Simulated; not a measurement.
**V_P (+3) in a 54-atom cell of BP (F-43m)**

How does the lattice of BP (F-43m) respond to V_P at charge +3, and which states lie at the filling edge? The model is a cell of 54 host atoms with 1 P taken out.

Main program and level: unnamed code; plane-wave PAW DFT, r2SCAN; relaxation and single points of a defect supercell at fixed charge in a uniform background.

## 1. Set-up

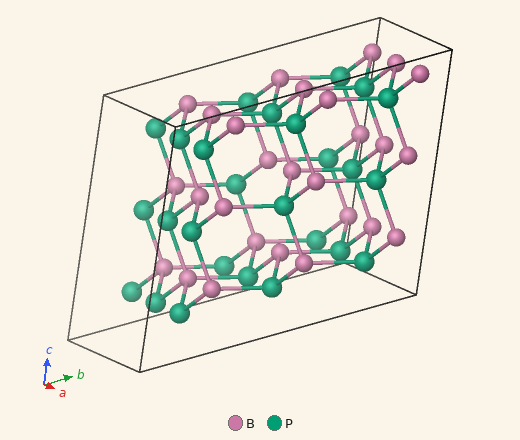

Start, viewed slightly off an axis; boron pink, phosphorus teal.

The cell holds 53 atoms: 27 B and 26 P. Its edges and angles: a = 9.767 Å, b = 9.767 Å, c = 9.767 Å, α = 60.0°, β = 60.0°, γ = 60.0°. It derives from BP (space group F-43m). Nearest the centre at fractional (0.250, 0.583, 0.583): B34 at 1.99 Å, B16 at 1.99 Å, B28 at 1.99 Å, B32 at 1.99 Å, P15 at 3.26 Å, P11 at 3.26 Å, P27 at 3.26 Å, P21 at 3.26 Å. The cell carries charge +3.

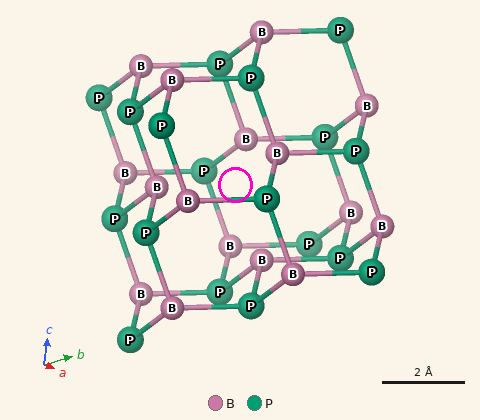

The atoms within 5 Å of the centre. A ring marks the centre wherever it is empty.

Known beforehand: the electronic dielectric constant, 9.31, and the static one, 9.42, computed on the host (DFPT, PBEsol, on the r2SCAN cell), and a cell off the functional's own equilibrium shifts the ionic part.

The relaxed host is scaled by +1.5 % along all axes; the dielectric constants are those of the unstrained host.

The cell's shortest repeat is 9.8 Å.

## 2. Relaxation, r2SCAN

Random displacements of about 0.05 Å break the site symmetry at the start, so that the relaxation can reach a distorted minimum if there is one. Forces are taken on a 2×2×2 shifted mesh. The cell holds 3 electrons fewer than the neutral one, with a uniform background that keeps it neutral on the whole.

qp3.relax/input.yaml

```yaml
crystal:
  lattice:
    - [0.0, 6.90662457, 6.90662457]
    - [6.90662457, 0.0, 6.90662457]
    - [6.90662457, 6.90662457, 0.0]
  atoms:
    - { symbol: B, position: [0.0, 0.0, 0.0] }
    - { symbol: P, position: [0.25, 0.25, 0.25] }
    - { symbol: B, position: [0.0, 0.0, 0.33333333] }
    - { symbol: P, position: [0.25, 0.25, 0.58333333] }
    - { symbol: B, position: [0.0, 0.0, 0.66666667] }
    - { symbol: P, position: [0.25, 0.25, 0.91666667] }
    - { symbol: B, position: [0.0, 0.33333333, 0.0] }
    - { symbol: P, position: [0.25, 0.58333333, 0.25] }
    - { symbol: B, position: [0.0, 0.33333333, 0.33333333] }
    - { symbol: B, position: [0.0, 0.33333333, 0.66666667] }
    - { symbol: P, position: [0.25, 0.58333333, 0.91666667] }
    - { symbol: B, position: [0.0, 0.66666667, 0.0] }
    - { symbol: P, position: [0.25, 0.91666667, 0.25] }
    - { symbol: B, position: [0.0, 0.66666667, 0.33333333] }
    - { symbol: P, position: [0.25, 0.91666667, 0.58333333] }
    - { symbol: B, position: [0.0, 0.66666667, 0.66666667] }
    - { symbol: P, position: [0.25, 0.91666667, 0.91666667] }
    - { symbol: B, position: [0.33333333, 0.0, 0.0] }
    - { symbol: P, position: [0.58333333, 0.25, 0.25] }
    - { symbol: B, position: [0.33333333, 0.0, 0.33333333] }
    - { symbol: P, position: [0.58333333, 0.25, 0.58333333] }
    - { symbol: B, position: [0.33333333, 0.0, 0.66666667] }
    - { symbol: P, position: [0.58333333, 0.25, 0.91666667] }
    - { symbol: B, position: [0.33333333, 0.33333333, 0.0] }
    - { symbol: P, position: [0.58333333, 0.58333333, 0.25] }
    - { symbol: B, position: [0.33333333, 0.33333333, 0.33333333] }
    - { symbol: P, position: [0.58333333, 0.58333333, 0.58333333] }
    - { symbol: B, position: [0.33333333, 0.33333333, 0.66666667] }
    - { symbol: P, position: [0.58333333, 0.58333333, 0.91666667] }
    - { symbol: B, position: [0.33333333, 0.66666667, 0.0] }
    - { symbol: P, position: [0.58333333, 0.91666667, 0.25] }
    - { symbol: B, position: [0.33333333, 0.66666667, 0.33333333] }
    - { symbol: P, position: [0.58333333, 0.91666667, 0.58333333] }
    - { symbol: B, position: [0.33333333, 0.66666667, 0.66666667] }
    - { symbol: P, position: [0.58333333, 0.91666667, 0.91666667] }
    - { symbol: B, position: [0.66666667, 0.0, 0.0] }
    - { symbol: P, position: [0.91666667, 0.25, 0.25] }
    - { symbol: B, position: [0.66666667, 0.0, 0.33333333] }
    - { symbol: P, position: [0.91666667, 0.25, 0.58333333] }
    - { symbol: B, position: [0.66666667, 0.0, 0.66666667] }
    - { symbol: P, position: [0.91666667, 0.25, 0.91666667] }
    - { symbol: B, position: [0.66666667, 0.33333333, 0.0] }
    - { symbol: P, position: [0.91666667, 0.58333333, 0.25] }
    - { symbol: B, position: [0.66666667, 0.33333333, 0.33333333] }
    - { symbol: P, position: [0.91666667, 0.58333333, 0.58333333] }
    - { symbol: B, position: [0.66666667, 0.33333333, 0.66666667] }
    - { symbol: P, position: [0.91666667, 0.58333333, 0.91666667] }
    - { symbol: B, position: [0.66666667, 0.66666667, 0.0] }
    - { symbol: P, position: [0.91666667, 0.91666667, 0.25] }
    - { symbol: B, position: [0.66666667, 0.66666667, 0.33333333] }
    - { symbol: P, position: [0.91666667, 0.91666667, 0.58333333] }
    - { symbol: B, position: [0.66666667, 0.66666667, 0.66666667] }
    - { symbol: P, position: [0.91666667, 0.91666667, 0.91666667] }
  host:
    repeats: [3, 3, 3]
    atoms:
      - { symbol: B, position: [0.0, 0.0, 0.0] }
      - { symbol: P, position: [0.75, 0.75, 0.75] }
total_charge: 3
basis:
  ecutwfc: 500
  xc_grid: 2
hamiltonian:
  xc: r2scan
  pseudopotentials: { kind: paw, paw: { folder: soft_1 } }
kpoints:
  mp_grid: { grid: [2, 2, 2], shift: [0.5, 0.5, 0.5] }
scf:
  occupations: { method: fixed }
  max_iter: 60
output:
  forces: true
  charged_corrections:
    epsilon: 9.31
    static_epsilon: 9.42
    defect_position: [0.25, 0.583333, 0.583333]
relax:
  f_tol: 0.02
  max_steps: 80
  random_displacement: { amplitude: 0.05, seed: 4837 }
checkpoint:
  write: "../qp3.relax.run"
  compress: false
  write_wavefunctions: true
  write_every: 100000
```

Run with:

```console
$ dft run input.yaml --threads 4 --pin off --max-ram 7536MiB --backend cpu --events-out ev --progress --plain --runs-dir out
```

Numbers of over 12 decimals in the logs are rounded to 6 here.

The program printed:

```text
[... repeated set-up lines and file paths are left out, and long positions are rounded to six places ...]
Engine: dft, x86_64-unknown-linux-gnu
Pseudopotentials: kind: paw
Pseudopotential: B, paw, valence charge 3, recommended cutoff 500 eV (meta_gga), soft_1/B.paw
Pseudopotential: P, paw, valence charge 5, recommended cutoff 500 eV (meta_gga), soft_1/P.paw
Functional definition: r2SCAN
  parameter k0 = 0.174
  parameter k1 = 0.065
  parameter a1 = 4.9479
  exchange = r2scan_x(k0 = k0, k1 = k1, a1 = a1)
  correlation = r2scan_c
Crystal: 53 atoms, lattice volume = 658.912 Å³
Basis set: ecut = 500 eV, 16625 PW (Γ), exchange–correlation on 144×144×144 points (8 copies of the dense FFT grid, shifted against one another)
Bands: 157, of which v1, the nominal top of the filled ones, is band 104 counted from 1 (103 counted from 0)
Symmetry: 1 space group operations
k-points: 4 of 8 (time reversal used)
Non-local potential: B, projectors of the file, l = 0: 2, l = 1: 2, l = 2: 1
Non-local potential: P, projectors of the file, l = 0: 2, l = 1: 2, l = 2: 1
PAW form: soft (Blöchl's): semilocal exchange-correlation on the pseudo side does not see the compensation charge
PAW frozen core: B, regenerated for the run's functional (the file was generated under x = pbe(κ = 0.804, μ = 0.219515), c = pbe(β = 0.066725))
PAW frozen core: P, regenerated for the run's functional (the file was generated under x = pbe(κ = 0.804, μ = 0.219515), c = pbe(β = 0.066725))
PAW one-centre angular grid: B, 302 points (default); XC on 223 of its mesh's 2233 points in the sphere
PAW one-centre angular grid: P, 302 points (default); XC on 160 Gauss nodes
Initial density: superposition of atomic densities (chi_scale 0.1, normalization cell, long waves kept (reshape's long-wave potential 0.02 eV rms))
Initial wavefunctions: pseudopotential atomic-orbital guess
Functional: x = r2scan, c = r2scan; τ floored in thin density (d = 2e-4 eV/Å³)
SCF iter   1: F=—  HF=-24016.624752 eV  |F-HF|=—  |Δ(HF+E_count)|=         —  Δρ=7.96e-2  dr2=5.00e1  dr2_τ=4.44e0  ethr=3.10e-3  ⟨swp⟩=5.0  Hψ=2306  notcnv=0  defer=196
preconditioner: auto → Resta (q_TF=auto, 2.251 Å⁻¹)  ε∞=4.5  [insulator: Δε(μ)=0.182 eV  Ē_g=11.169 eV  n_scr=136 (ndim 8)  ℏωp=20.9 eV  f_vac=0.000  ε∞_Penn≈4.5]
SCF iter   2: F=—  HF=-24008.196684 eV  |F-HF|=—  |Δ(HF+E_count)|=    8.43e0  Δρ=3.87e-2  dr2=9.46e0  dr2_τ=2.47e-1  ethr=3.10e-3  ⟨swp⟩=3.0  Hψ=1099  notcnv=0  defer=204
SCF iter   3: F=—  HF=-24007.513845 eV  |F-HF|=—  |Δ(HF+E_count)|=   6.83e-1  Δρ=1.20e-2  dr2=1.25e0  dr2_τ=5.05e-2  ethr=3.10e-3  ⟨swp⟩=3.0  Hψ=734  notcnv=0  defer=204
SCF iter   4: F=—  HF=-24007.459459 eV  |F-HF|=—  |Δ(HF+E_count)|=   5.44e-2  Δρ=2.66e-3  dr2=6.47e-2  dr2_τ=3.00e-3  ethr=6.00e-4  ⟨swp⟩=3.5  Hψ=889  notcnv=0  defer=204
SCF iter   5: F=—  HF=-24007.470396 eV  |F-HF|=—  |Δ(HF+E_count)|=   1.09e-2  Δρ=7.17e-4  dr2=2.85e-3  dr2_τ=2.26e-4  ethr=3.11e-5  ⟨swp⟩=3.5  Hψ=959  notcnv=0  defer=204
SCF iter   6: F=—  HF=-24007.471438 eV  |F-HF|=—  |Δ(HF+E_count)|=   1.04e-3  Δρ=2.10e-4  dr2=5.83e-4  dr2_τ=2.48e-5  ethr=1.37e-6  ⟨swp⟩=2.5  Hψ=1051  notcnv=0  defer=204
SCF iter   7: F=—  HF=-24007.471437 eV  |F-HF|=—  |Δ(HF+E_count)|=   1.44e-6  Δρ=4.28e-5  dr2=2.21e-5  dr2_τ=1.16e-6  ethr=2.80e-7  ⟨swp⟩=2.0  Hψ=693  notcnv=0  defer=204
SCF iter   8: F=-24007.471437 eV  HF=-24007.471438 eV  |F-HF|=4.40e-7  |Δ(HF+E_count)|=   1.07e-6  Δρ=1.18e-5  dr2=1.28e-6  dr2_τ=6.17e-8  ethr=4.81e-9  ⟨swp⟩=5.0  Hψ=1947  notcnv=0
SCF 1 converged in 8 iterations: F = -24007.471437 eV  dr2 = 1.28e-6
  greatest PAW one-centre occupation: 0.762 electrons in one spin orbital (limit 2), on the P atom at site 34 (counted from 0), in its partial waves of l = 0
relax step   1: F+E_penalty+E_count = -24007.47143731 eV  Δ(F+E_penalty+E_count) = +0.000e0 eV  max|allowed force component| = 1.592e0 eV/Å  Δτ_max = 0.0000 Å  (8 SCF iters, dr2 threshold 1.00e-5 eV, accepted)
[... the SCF cycles and remarks between the steps are left out from here to the last step ...]
relax step   2: F+E_penalty+E_count = -24009.19838849 eV  Δ(F+E_penalty+E_count) = -1.727e0 eV  max|allowed force component| = 1.176e0 eV/Å  Δτ_max = 0.1947 Å  (10 SCF iters, dr2 threshold 1.00e-4 eV, accepted)
relax step   3: F+E_penalty+E_count = -24010.09551364 eV  Δ(F+E_penalty+E_count) = -8.971e-1 eV  max|allowed force component| = 6.265e-1 eV/Å  Δτ_max = 0.1950 Å  (6 SCF iters, dr2 threshold 8.65e-5 eV, accepted)
relax step   4: F+E_penalty+E_count = -24010.24789371 eV  Δ(F+E_penalty+E_count) = -1.524e-1 eV  max|allowed force component| = 1.507e-1 eV/Å  Δτ_max = 0.0451 Å  (5 SCF iters, dr2 threshold 1.00e-4 eV, accepted)
relax step   5: F+E_penalty+E_count = -24010.24141068 eV  Δ(F+E_penalty+E_count) = +6.483e-3 eV  max|allowed force component| = 1.959e-1 eV/Å  Δτ_max = 0.0133 Å  (5 SCF iters, dr2 threshold 1.42e-6 eV, rejected (line search))
relax step   6: F+E_penalty+E_count = -24010.25668112 eV  Δ(F+E_penalty+E_count) = -8.787e-3 eV  max|allowed force component| = 2.923e-2 eV/Å  Δτ_max = 0.0066 Å  (6 SCF iters, accepted)
relax step   7: F+E_penalty+E_count = -24010.25691755 eV  Δ(F+E_penalty+E_count) = -2.364e-4 eV  max|allowed force component| = 4.377e-3 eV/Å  Δτ_max = 0.0022 Å  (4 SCF iters, accepted)
relax step   8: F+E_penalty+E_count = -24010.25693486 eV  Δ(F+E_penalty+E_count) = -1.731e-5 eV  max|allowed force component| = 4.175e-3 eV/Å  Δτ_max = 0.0004 Å  (3 SCF iters, accepted)
relax step   9: F+E_penalty+E_count = -24010.25696677 eV  Δ(F+E_penalty+E_count) = -3.191e-5 eV  max|allowed force component| = 6.321e-3 eV/Å  Δτ_max = 0.0005 Å  (4 SCF iters, accepted)
relax step  10: F+E_penalty+E_count = -24010.25697512 eV  Δ(F+E_penalty+E_count) = -8.346e-6 eV  max|allowed force component| = 2.375e-2 eV/Å  Δτ_max = 0.0031 Å  (5 SCF iters, accepted)
relax step  11: F+E_penalty+E_count = -24010.25708273 eV  Δ(F+E_penalty+E_count) = -1.076e-4 eV  max|allowed force component| = 9.156e-3 eV/Å  Δτ_max = 0.0016 Å  (4 SCF iters, dr2 threshold 5.64e-7 eV, accepted)
relax step  12: F+E_penalty+E_count = -24010.25708274 eV  Δ(F+E_penalty+E_count) = -1.131e-8 eV  max|allowed force component| = 9.124e-3 eV/Å  Δτ_max = 0.0000 Å  (2 SCF iters, accepted)
relax step  13: F+E_penalty+E_count = -24010.25715126 eV  Δ(F+E_penalty+E_count) = -6.852e-5 eV  max|allowed force component| = 8.004e-3 eV/Å  Δτ_max = 0.0008 Å  (4 SCF iters, accepted)
relax step  14: F+E_penalty+E_count = -24010.25675387 eV  Δ(F+E_penalty+E_count) = +3.974e-4 eV  max|allowed force component| = 3.203e-2 eV/Å  Δτ_max = 0.0045 Å  (5 SCF iters, rejected (line search))
relax step  15: F+E_penalty+E_count = -24010.25722614 eV  Δ(F+E_penalty+E_count) = -7.487e-5 eV  max|allowed force component| = 3.330e-3 eV/Å  Δτ_max = 0.0009 Å  (5 SCF iters, accepted)
SCF iter   1: F=—  HF=-24010.257553 eV  |F-HF|=—  |Δ(HF+E_count)|=         —  Δρ=3.53e-4  dr2=7.47e-4  dr2_τ=1.03e-4  ethr=3.19e-6  ⟨swp⟩=4.0  Hψ=1248  notcnv=0  defer=204
SCF iter   2: F=—  HF=-24010.257470 eV  |F-HF|=—  |Δ(HF+E_count)|=   8.38e-5  Δρ=1.82e-4  dr2=1.71e-4  dr2_τ=1.04e-6  ethr=3.59e-7  ⟨swp⟩=2.0  Hψ=875  notcnv=0  defer=204
SCF iter   3: F=—  HF=-24010.257426 eV  |F-HF|=—  |Δ(HF+E_count)|=   4.40e-5  Δρ=1.51e-5  dr2=1.13e-6  dr2_τ=1.28e-7  ethr=8.23e-8  ⟨swp⟩=2.0  Hψ=745  notcnv=0  defer=202
SCF iter   4: F=—  HF=-24010.257240 eV  |F-HF|=—  |Δ(HF+E_count)|=   1.86e-4  Δρ=5.55e-6  dr2=1.26e-7  dr2_τ=3.68e-9  ethr=4.81e-11  ⟨swp⟩=6.0  Hψ=2347  notcnv=0
SCF iter   5: F=-24010.257240 eV  HF=-24010.257240 eV  |F-HF|=7.28e-11  |Δ(HF+E_count)|=   6.38e-8  Δρ=1.05e-6  dr2=7.20e-9  dr2_τ=2.87e-10  ethr=4.81e-11  ⟨swp⟩=4.2  Hψ=1756  notcnv=0
SCF 16 converged in 5 iterations: F = -24010.257240 eV  dr2 = 7.20e-9
relax step  16: F+E_penalty+E_count = -24010.25724002 eV  Δ(F+E_penalty+E_count) = -1.388e-5 eV  max|allowed force component| = 5.663e-3 eV/Å  Δτ_max = 0.0020 Å  (5 SCF iters, accepted)
NSCF: frozen V_eff on 4 k-points
the band table was solved once a step of the walk had ended and its energy, with any forces and stress, was formed, with the checks that follow a solve (4086 applications of the Hamiltonian). They found nothing against the state; [...]
iter 1 solved again at ethr=3.48e-12 eV; its pass at ethr=3.10e-3 eV (dr2=7.24e-9 eV) is discarded
SCF iter   1: F=—  HF=-24010.257240 eV  |F-HF|=—  |Δ(HF+E_count)|=         —  Δρ=1.05e-6  dr2=7.25e-9  dr2_τ=2.89e-10  ethr=3.48e-12  ⟨swp⟩=1.0  Hψ=1752  notcnv=0
SCF iter   2: F=-24010.257240 eV  HF=-24010.257240 eV  |F-HF|=7.64e-10  |Δ(HF+E_count)|=   1.06e-9  Δρ=5.94e-7  dr2=1.80e-9  dr2_τ=2.38e-11  ethr=3.48e-12  ⟨swp⟩=3.0  Hψ=1319  notcnv=0
SCF 17 converged in 2 iterations: F = -24010.257240 eV  dr2 = 1.80e-9
NSCF: frozen V_eff on 4 k-points
the band table was solved once a step of the walk had ended and its energy, with any forces and stress, was formed, with the checks that follow a solve (2456 applications of the Hamiltonian). They found nothing against the state; [...]
SCF converged after 2 iterations
Free energy (F): -24010.257240 eV
Harris-Foulkes:  -24010.257240 eV  (|F-HF|=7.64e-10)
Internal energy: -24010.257240 eV  (E = F + TS)
E sigma→0 (E₀):  -24010.257240 eV
Fermi energy:    7.788602 eV
--- Per-component energies (eV) ---
  E_band       = 324.642878
  E_kinetic    = 3070.214233
  E_local      = -2051.645624  (includes V_loc(G=0)·N_el)
  E_nonlocal   = 1011.820551
  E_hartree    = 614.444743
  E_xc         = -2615.941790
  E_vxc        = -2797.782141  (∫ρ·V_xc dr)
  E_paw        = -16861.027466  (= ΣΔE_a)
  E_vpaw       = -263.913267  (= ΣTr[D̂ρ^β])
  E_aug_tail   = 0.000003  (compensation charges beyond the density's cutoff)
  E_vtau       = 127.059706  (kinetic-family band-sum trace: ∫τ·v_τ [+ j·A + Jᵃ·Aᵃ] dr)
  E_ewald      = -7175.262051
  E_core_change = -2.859838  (= ΣΔE_core)
  E_smearing   = -0.000000  (= −TS)
  E_closure    = 0.000000  (closes the sum)
  E_deformation_potential = 45.502780  (in the stress; not in F)
  Σ components = -24010.257240   (vs F -24010.257240, Δ=0.00e0)
--- Forces (eV/Å), atoms counted from 1 ---
  atom   1  B      0.00463545    -0.00506397     0.00054563
  atom   2  P     -0.00447096     0.00316166    -0.00016970
  [... 1 atom left out ...]
  atom   4  P     -0.00489161     0.00119896    -0.00166609
  [... 3 atoms left out ...]
  atom   8  P     -0.00383156     0.00452846    -0.00068662
  [... 4 atoms left out ...]
  atom  13  P      0.00070383     0.00163213     0.00206021
  [... 1 atom left out ...]
  atom  15  P     -0.00184506     0.00043130    -0.00048537
  atom  16  B      0.00115695    -0.00146657     0.00245140
  [... 4 atoms left out ...]
  atom  21  P     -0.00127410     0.00254376    -0.00441068
  [... 3 atoms left out ...]
  atom  25  P     -0.00212056     0.00263400    -0.00232477
  [... 2 atoms left out ...]
  atom  28  B      0.00063617     0.00195984     0.00341282
  [... 3 atoms left out ...]
  atom  32  B     -0.00067982    -0.00034934     0.00017504
  [... 1 atom left out ...]
  atom  34  B     -0.00105814     0.00039169     0.00018323
  [... 19 atoms left out ...]
  max |Σ_I F_I| component: 4.36e-3 eV/Å
--- Charged-cell corrections in eV (Makov–Payne, q = +3.000 e, ε = 9.420) ---
  F (periodic)     = -24010.257240  (uncorrected; the corrections below are reported, never added to it)
  E_corr1          = +2.283199  (monopole, q²α_M/2εL)
  F Makov-Payne    = -24007.974041  (F + E_corr1; no measured alignment; for a localised charge, not one spread in a band: unchecked)
  no potential alignment in this run, which stands beside a crystal: run the host's input off dft write-host-input, and read the two finished runs by dft place-levels (neither reads a slab, a wire or a sheet, whose cell leaves a vacuum)
--- Band table (eV) ---
  k-point 0: bands = ["-7.3950", "-6.4345", "-5.8699", "-5.8695", [... 149 left out ...] "14.4839", "14.4928", "14.4933", "14.8633"]
  k-point 1: bands = ["-7.0745", "-6.7477", "-6.4018", "-6.1610", [... 149 left out ...] "14.4214", "14.4696", "14.5580", "14.6667"]
  [... further k-points left out ...]
--- Relaxed structure (16 steps of the walk, 14 accepted, 0 SCFs on fresh bases) ---
  F+E_penalty+E_count = -24010.25724002 eV   max|allowed force component| = 5.663e-3 eV/Å
  atoms:
    - { symbol: B, position: [0.000114, -0.000544, -0.000562] }
    - { symbol: P, position: [0.250001, 0.250945, 0.248841] }
    [... 1 atom left out ...]
    - { symbol: P, position: [0.248166, 0.251014, 0.580431] }
    [... 3 atoms left out ...]
    - { symbol: P, position: [0.248401, 0.582094, 0.249511] }
    [... 4 atoms left out ...]
    - { symbol: P, position: [0.248239, 0.919972, 0.249920] }
    [... 1 atom left out ...]
    - { symbol: P, position: [0.248053, 0.920379, 0.580334] }
    - { symbol: B, position: [-0.047681, 0.683076, 0.681664] }
    [... 4 atoms left out ...]
    - { symbol: P, position: [0.586509, 0.251153, 0.580520] }
    [... 3 atoms left out ...]
    - { symbol: P, position: [0.586376, 0.581786, 0.250113] }
    [... 2 atoms left out ...]
    - { symbol: B, position: [0.349596, 0.285369, 0.681844] }
    [... 3 atoms left out ...]
    - { symbol: B, position: [0.349416, 0.683073, 0.284552] }
    [... 1 atom left out ...]
    - { symbol: B, position: [0.349751, 0.683317, 0.682021] }
    [... 19 atoms left out ...]
```

It took 2.8 min on 4 threads of Intel Xeon Platinum 8375C at 2.90GHz (Ice Lake), shared host; peak memory 3 GiB.

[end of part 1 of 2]

[Logs are printed without paths, hosts, clocks, repeated set-up lines and the standing remarks that a program may print on its own settings, such as how far it seeks lower states.]

[Hosts, paths, dates, database ids (printed as entryN), source tags and the programs' standing remarks are cut or masked in the printed files.]

[A defect's name tells the site on which it was built; relaxed atoms can leave that site.]

[For some hosts the program warned that the k-mesh of the response run may be too coarse for force constants and the static dielectric constant; such warnings are not shown here.]
